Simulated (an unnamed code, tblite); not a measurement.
# The cluster NbS₂+: which spin state is lowest

Is the singlet the ground state of the cluster NbS₂+? Other spin states are computed and compared level by level.

The runs use the unnamed code, Gaussian basis; as each input shows.

The runs, in order: triplet, relaxed (GFN1-xTB, GFN2-xTB, PBE0-D4/def2-TZVP, PBE-D4/def2-TZVP, r2SCAN-D4/def2-TZVP, revPBE-D4/def2-TZVP, ωB97X-V/def2-TZVP, HF/def2-TZVP, HSE06-D4/def2-TZVP, LDA/def2-TZVP, CCSD(T)/def2-TZVPP, MP2/def2-TZVP, RPA/def2-TZVP); quintet, relaxed (GFN1-xTB, GFN2-xTB, PBE0-D4/def2-TZVP, PBE-D4/def2-TZVP, r2SCAN-D4/def2-TZVP, revPBE-D4/def2-TZVP, ωB97X-V/def2-TZVP, HF/def2-TZVP, HSE06-D4/def2-TZVP, LDA/def2-TZVP, CCSD(T)/def2-TZVPP, MP2/def2-TZVP, RPA/def2-TZVP); broken-symmetry singlet, at the geometry of the singlet (PBE0-D4/def2-TZVP, PBE-D4/def2-TZVP, r2SCAN-D4/def2-TZVP); the singlet's energies come from earlier runs.

6 further runs of the same task are left out: 1 that didn't finish, 5 set aside as unsound or not needed. Runs told in other sessions of the task aren't counted.

## (1) The geometry

The geometry is that of the singlet, from an earlier relaxation (r2SCAN-D4/def2-TZVP). At that level it is the lowest of the isomers that a small search found.

3 atoms, charge 1, spin multiplicity 1.

Atoms are counted from 1 here; the program's logs count them from 0.

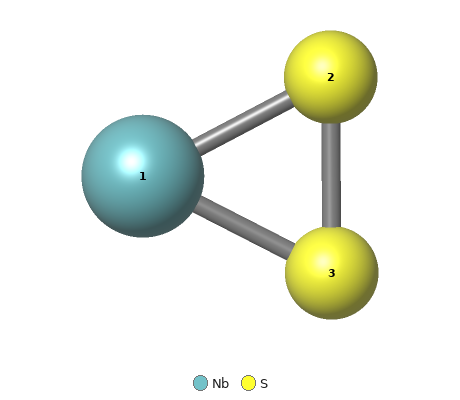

The structure; niobium teal, sulfur yellow; atoms are numbered from 1 in the order of the file.

Geometry (Å):

```xyz
3
charge 1, multiplicity 1
Nb   -0.0444   -0.9559    0.9126
S    -0.3014    1.1610    0.2435
S     0.3458   -0.2051   -1.1560
```

Nb takes a core potential in the def2 sets. No spin-orbit coupling is included. The ion is computed in the gas phase, without counter-ions or solvent.

## (2) Relaxing the triplet

in.yaml reads:

```yaml
crystal:
  periodic: [false, false, false]
  atoms:
    - {symbol: Nb, position_ang: [-0.044405, -0.955940, 0.912563]}
    - {symbol: S, position_ang: [-0.301374, 1.161006, 0.243478]}
    - {symbol: S, position_ang: [0.345789, -0.205066, -1.156041]}
basis:
  gaussian: {orbitals: def2-TZVP}
total_charge: 1
magnetization: {spin_polarized: true, initial_magnetization: 2}
hamiltonian: {xc: r2scan, dispersion: d4}
scf: {lower_state_search: "off"}
output: {orbitals: {seedname: orbitals}}
relax: {f_tol: 0.02, max_steps: 100}
```

Run with:

```
$ dft run in.yaml --threads 4 --pin off --events-out ev --progress --plain --max-ram 3916MiB
```

Output, cut to the lines that bear on the results:

```text
Functional definition: r2SCAN
  name "r2SCAN"
  cite "Furness, Kaplan, Ning, Perdew & Sun, J. Phys. Chem. Lett. 11, 8208 (2020) doi:10.1021/acs.jpclett.0c02405"
  cite "Furness, Kaplan, Ning, Perdew & Sun, J. Phys. Chem. Lett. 11, 9248 (2020) doi:10.1021/acs.jpclett.0c03077"
  parent r2scan
[...]
840 factors; their error is unknown
[...]
mean field -23213.88380019 eV, -853.0944947213 hartree, gradient 4.9e-6 eV, S^2 2.177375; 0 other end points of the search recorded, 0 dependent functions left out
[...]
reference -23213.88381484 eV, -853.0944952597 hartree; 23, 21 occupied and 91, 93 virtual orbitals, 840 factors
[...]
relax step   3: F+E_penalty+E_count = -23213.93406490 eV  Δ(F+E_penalty+E_count) = -9.503e-5 eV  max|allowed force component| = 4.141e-3 eV/Å  Δτ_max = 0.0015 Å  (30 SCF iters, accepted)
Total energy: -23213.93407944 eV, -853.0963424496 hartree
Atom 0 at    -0.045520    -0.979949     0.935483 Å, force    -0.000072    -0.001542     0.001472 eV/Å
Atom 1 at    -0.299852     1.170974     0.229932 Å, force     0.001610    -0.002553    -0.004141 eV/Å
Atom 2 at     0.345382    -0.191025    -1.165415 Å, force    -0.001539     0.004095     0.002669 eV/Å
Dipole moment:    -0.033061    -0.711680     0.679385 e Å
Checks for a lower state left out: stability, starts, cluster_reference, orbital_swaps, neighbouring_geometries, increment
```

Run time: 6 s. Hardware: 4 threads of Intel Xeon Platinum 8488C, shared host.

The steps of the relaxation:

```tsv
step	energy from step 1 (eV)	largest force component (eV/Å)
1	0.0000	0.8801
2	-0.0286	0.0372
3	-0.0287	0.0041
```

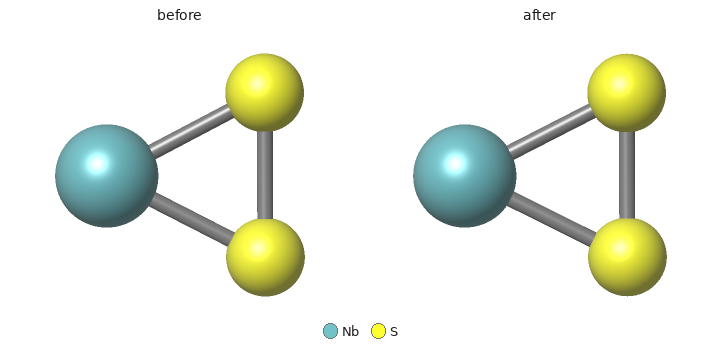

The geometry before (left) and after (right).

Distances of close pairs at the start and the end, largest changes first:

```tsv
bond	before (Å)	after (Å)	change (Å)
Nb1–S3	2.235	2.278	+0.043
Nb1–S2	2.235	2.278	+0.043
S2–S3	2.060	2.054	-0.006
```

## (3) Triplet, GFN1-xTB

Tight binding, by tblite at 300 K electronic temperature and without a spin-polarisation term:

```python
tblite.interface.Calculator('GFN1-xTB', numbers, positions, charge=1, uhf=2).singlepoint()
```

Energy -239.3933 eV.

## (4) Triplet, GFN2-xTB

Tight binding, by tblite at 300 K electronic temperature and without a spin-polarisation term:

```python
tblite.interface.Calculator('GFN2-xTB', numbers, positions, charge=1, uhf=2).singlepoint()
```

Energy -212.6682 eV.

## (5) Triplet, PBE0-D4/def2-TZVP

start.molden holds the orbitals of an earlier run on this state, given as this run's starting guess.

in.yaml reads:

```yaml
crystal:
  periodic: [false, false, false]
  atoms:
    - {symbol: Nb, position_ang: [-0.045520, -0.979949, 0.935483]}
    - {symbol: S, position_ang: [-0.299852, 1.170974, 0.229932]}
    - {symbol: S, position_ang: [0.345382, -0.191025, -1.165415]}
basis:
  gaussian: {orbitals: def2-TZVP, initial_orbitals: start.molden}
total_charge: 1
magnetization: {spin_polarized: true, initial_magnetization: 2}
hamiltonian: {xc: pbe0, dispersion: d4}
output: {orbitals: {seedname: orbitals}}
```

Launched as before.

Output, cut to the lines that bear on the results:

```text
Functional definition: PBE0
  name "PBE0"
  cite "Adamo & Barone, J. Chem. Phys. 110, 6158 (1999) doi:10.1063/1.478522"
  cite "Perdew, Burke & Ernzerhof, Phys. Rev. Lett. 77, 3865 (1996) doi:10.1103/PhysRevLett.77.3865"
  parent pbe
[...]
913 factors; their error is unknown
[...]
mean field -23206.64348789 eV, -852.8284181520 hartree, gradient 2.0e-6 eV, S^2 2.265979; 6 other end points of the search recorded, 0 dependent functions left out
reference -23206.64351844 eV, -852.8284192748 hartree; 23, 21 occupied and 91, 93 virtual orbitals, 913 factors
Total energy: -23206.74384053 eV, -852.8321060436 hartree
```

It took 9.5 s on 4 threads of Intel Xeon Platinum 8488C, shared host.

From the report: HOMO -11.51 eV, LUMO -8.55 eV (over both spins); ⟨S²⟩ 2.266 (pure: 2.00); the next solution that the search met lies 0.310 eV higher. Doubts: spin contamination.

## (6) Triplet, PBE-D4/def2-TZVP

in.yaml: that of step 5 with these lines changed.

```diff
@@ -10,3 +10,4 @@
 magnetization: {spin_polarized: true, initial_magnetization: 2}
-hamiltonian: {xc: pbe0, dispersion: d4}
+hamiltonian: {xc: pbe, dispersion: d4}
+scf: {omitted_lower_state_checks: [starts]}
 output: {orbitals: {seedname: orbitals}}
```

The command is unchanged.

Output, cut to the lines that bear on the results:

```text
Functional definition: PBE
  name "PBE"
  cite "Perdew, Burke & Ernzerhof, Phys. Rev. Lett. 77, 3865 (1996) doi:10.1103/PhysRevLett.77.3865"
  parent pbe
[...]
840 factors; their error is unknown
[...]
mean field -23206.04962932 eV, -852.8065942521 hartree, gradient 1.7e-5 eV, S^2 2.127699; 0 other end points of the search recorded, 0 dependent functions left out
reference -23206.04967304 eV, -852.8065958587 hartree; 23, 21 occupied and 91, 93 virtual orbitals, 840 factors
Total energy: -23206.16966298 eV, -852.8110054076 hartree
Checks for a lower state left out: starts
```

It took 1.6 s on 4 threads of Intel Xeon Platinum 8488C, shared host.

Report: HOMO -10.19 eV, LUMO -9.65 eV (over both spins); ⟨S²⟩ 2.128 (pure: 2.00).

## (7) Triplet, r2SCAN-D4/def2-TZVP

in.yaml: that of step 6 with these lines changed.

```diff
@@ -10,3 +10,3 @@
 magnetization: {spin_polarized: true, initial_magnetization: 2}
-hamiltonian: {xc: pbe, dispersion: d4}
+hamiltonian: {xc: r2scan, dispersion: d4}
 scf: {omitted_lower_state_checks: [starts]}
```

The command is unchanged.

Output, cut to the lines that bear on the results:

```text
Functional definition: r2SCAN
  name "r2SCAN"
  cite "Furness, Kaplan, Ning, Perdew & Sun, J. Phys. Chem. Lett. 11, 8208 (2020) doi:10.1021/acs.jpclett.0c02405"
  cite "Furness, Kaplan, Ning, Perdew & Sun, J. Phys. Chem. Lett. 11, 9248 (2020) doi:10.1021/acs.jpclett.0c03077"
  parent r2scan
[...]
840 factors; their error is unknown
[...]
mean field -23213.91250480 eV, -853.0955495962 hartree, gradient 1.1e-5 eV, S^2 2.238854; 0 other end points of the search recorded, 0 dependent functions left out
reference -23213.91251933 eV, -853.0955501304 hartree; 23, 21 occupied and 91, 93 virtual orbitals, 840 factors
Total energy: -23213.93407943 eV, -853.0963424495 hartree
Checks for a lower state left out: starts
```

Run time: 3.4 s. Hardware: 4 threads of Intel Xeon Platinum 8488C, shared host.

From the report: HOMO -10.56 eV, LUMO -9.46 eV (over both spins); ⟨S²⟩ 2.239 (pure: 2.00). Doubts: spin contamination.

## (8) Triplet, revPBE-D4/def2-TZVP

in.yaml: that of step 7 with these lines changed.

```diff
@@ -10,3 +10,3 @@
 magnetization: {spin_polarized: true, initial_magnetization: 2}
-hamiltonian: {xc: r2scan, dispersion: d4}
+hamiltonian: {xc: {name: revPBE}, dispersion: d4}
 scf: {omitted_lower_state_checks: [starts]}
```

Same command.

Output, cut to the lines that bear on the results:

```text
Functional definition: revPBE
  name "revPBE"
  cite "Zhang & Yang, Phys. Rev. Lett. 80, 890 (1998) doi:10.1103/PhysRevLett.80.890"
  cite "Perdew, Burke & Ernzerhof, Phys. Rev. Lett. 77, 3865 (1996) doi:10.1103/PhysRevLett.77.3865"
[...]
840 factors; their error is unknown
[...]
mean field -23212.19645310 eV, -853.0324858594 hartree, gradient 1.6e-5 eV, S^2 2.141455; 0 other end points of the search recorded, 0 dependent functions left out
reference -23212.19650814 eV, -853.0324878821 hartree; 23, 21 occupied and 91, 93 virtual orbitals, 840 factors
Total energy: -23212.46794654 eV, -853.0424630594 hartree
Checks for a lower state left out: starts
```

Run time: 1.9 s. Hardware: 4 threads of Intel Xeon Platinum 8488C, shared host.

HOMO -10.15 eV, LUMO -9.57 eV (over both spins); ⟨S²⟩ 2.141 (pure: 2.00).

## (9) Triplet, ωB97X-V/def2-TZVP

in.yaml: that of step 8 with these lines changed.

```diff
@@ -10,3 +10,3 @@
 magnetization: {spin_polarized: true, initial_magnetization: 2}
-hamiltonian: {xc: {name: revPBE}, dispersion: d4}
+hamiltonian: {xc: {name: wB97X-V}}
 scf: {omitted_lower_state_checks: [starts]}
```

Launched as before.

Output, cut to the lines that bear on the results:

```text
Functional definition: wB97X-V
  name "wB97X-V"
  cite "Mardirossian & Head-Gordon, Phys. Chem. Chem. Phys. 16, 9904 (2014) doi:10.1039/C3CP54374A"
  cite "Becke, J. Chem. Phys. 107, 8554 (1997) doi:10.1063/1.475007"
  cite "Vydrov & Van Voorhis, J. Chem. Phys. 133, 244103 (2010) doi:10.1063/1.3521275"
[...]
      + integral(e_c_pw_opposite_spin*poly(b97_u_opposite, cos0, cos1)) + vv10(b, c)
[...]
884 factors; their error is unknown
176 factors; integrals over basis functions are off by at most 3.8e-5 eV
[...]
mean field -23209.50507865 eV, -852.9335796727 hartree, gradient 1.2e-5 eV, S^2 2.230673; 0 other end points of the search recorded, 0 dependent functions left out
reference -23209.50507786 eV, -852.9335796439 hartree; 23, 21 occupied and 91, 93 virtual orbitals, 884 factors
Total energy: -23209.50507786 eV, -852.9335796439 hartree
Checks for a lower state left out: starts
```

It took 16 s on 4 threads of Intel Xeon Platinum 8488C, shared host; peak memory 0.56 GiB.

From the report: HOMO -13.72 eV, LUMO -6.30 eV (over both spins); ⟨S²⟩ 2.231 (pure: 2.00). Doubts: spin contamination.

## (10) Triplet, HF/def2-TZVP

in.yaml: that of step 9 with these lines changed.

```diff
@@ -10,3 +10,3 @@
 magnetization: {spin_polarized: true, initial_magnetization: 2}
-hamiltonian: {xc: {name: wB97X-V}}
+hamiltonian: {xc: hf}
 scf: {omitted_lower_state_checks: [starts]}
```

Same command.

Output, cut to the lines that bear on the results:

```text
Functional definition: HF
  name "HF"
  cite "Fock, Z. Phys. 61, 126 (1930) doi:10.1007/BF01340294"
  parent pbe
[...]
1093 factors; their error is unknown
[...]
mean field -23163.61325650 eV, -851.2470863154 hartree, gradient 1.5e-5 eV, S^2 2.907667; 0 other end points of the search recorded, 0 dependent functions left out
reference -23163.61325650 eV, -851.2470863154 hartree; 23, 21 occupied and 91, 93 virtual orbitals, 1093 factors
Total energy: -23163.61325650 eV, -851.2470863154 hartree
Checks for a lower state left out: starts
```

Run time: 2 s. Hardware: 4 threads of Intel Xeon Platinum 8488C, shared host.

HOMO -14.58 eV, LUMO -4.87 eV (over both spins); ⟨S²⟩ 2.908 (pure: 2.00). Doubts: spin contamination.

## (11) Triplet, HSE06-D4/def2-TZVP

in.yaml: that of step 10 with these lines changed.

```diff
@@ -10,3 +10,3 @@
 magnetization: {spin_polarized: true, initial_magnetization: 2}
-hamiltonian: {xc: hf}
+hamiltonian: {xc: hse06, dispersion: d4}
 scf: {omitted_lower_state_checks: [starts]}
```

The command is unchanged.

Output, cut to the lines that bear on the results:

```text
Functional definition: HSE06
  name "HSE06"
  cite "Heyd, Scuseria & Ernzerhof, J. Chem. Phys. 118, 8207 (2003) doi:10.1063/1.1564060"
  cite "Krukau, Vydrov, Izmaylov & Scuseria, J. Chem. Phys. 125, 224106 (2006) doi:10.1063/1.2404663"
  cite "Heyd & Scuseria, J. Chem. Phys. 120, 7274 (2004) doi:10.1063/1.1668634"
  cite "Ernzerhof & Perdew, J. Chem. Phys. 109, 3313 (1998) doi:10.1063/1.476928"
[...]
913 factors; their error is unknown
60 factors; integrals over basis functions are off by at most 4.4e-5 eV
[...]
mean field -23206.24867036 eV, -852.8139088753 hartree, gradient 6.2e-6 eV, S^2 2.262159; 0 other end points of the search recorded, 0 dependent functions left out
reference -23206.24871101 eV, -852.8139103692 hartree; 23, 21 occupied and 91, 93 virtual orbitals, 913 factors
Total energy: -23206.34514945 eV, -852.8174544167 hartree
Checks for a lower state left out: starts
```

Wall time 3.6 s (4 threads of Intel Xeon Platinum 8488C, shared host).

HOMO -11.11 eV, LUMO -8.94 eV (over both spins); ⟨S²⟩ 2.262 (pure: 2.00). Doubts: spin contamination.

## (12) Triplet, LDA/def2-TZVP

in.yaml: that of step 11 with these lines changed.

```diff
@@ -10,3 +10,3 @@
 magnetization: {spin_polarized: true, initial_magnetization: 2}
-hamiltonian: {xc: hse06, dispersion: d4}
+hamiltonian: {xc: lda}
 scf: {omitted_lower_state_checks: [starts]}
```

Launched as before.

Output, cut to the lines that bear on the results:

```text
Functional definition: SPW92
  name "SPW92"
  cite "Dirac, Proc. Camb. Phil. Soc. 26, 376 (1930) doi:10.1017/S0305004100016108"
  cite "Slater, Phys. Rev. 81, 385 (1951) doi:10.1103/PhysRev.81.385"
  cite "Perdew & Wang, Phys. Rev. B 45, 13244 (1992) doi:10.1103/PhysRevB.45.13244"
[...]
840 factors; their error is unknown
[...]
mean field -23136.97584981 eV, -850.2681796751 hartree, gradient 1.0e-5 eV, S^2 2.092434; 0 other end points of the search recorded, 0 dependent functions left out
reference -23136.97588735 eV, -850.2681810548 hartree; 23, 21 occupied and 91, 93 virtual orbitals, 840 factors
Total energy: -23136.97588735 eV, -850.2681810548 hartree
Checks for a lower state left out: starts
```

It took 1.4 s on 4 threads of Intel Xeon Platinum 8488C, shared host.

From the report: HOMO -10.22 eV, LUMO -9.92 eV (over both spins); ⟨S²⟩ 2.092 (pure: 2.00).

(Continued in part 2 of 3.)
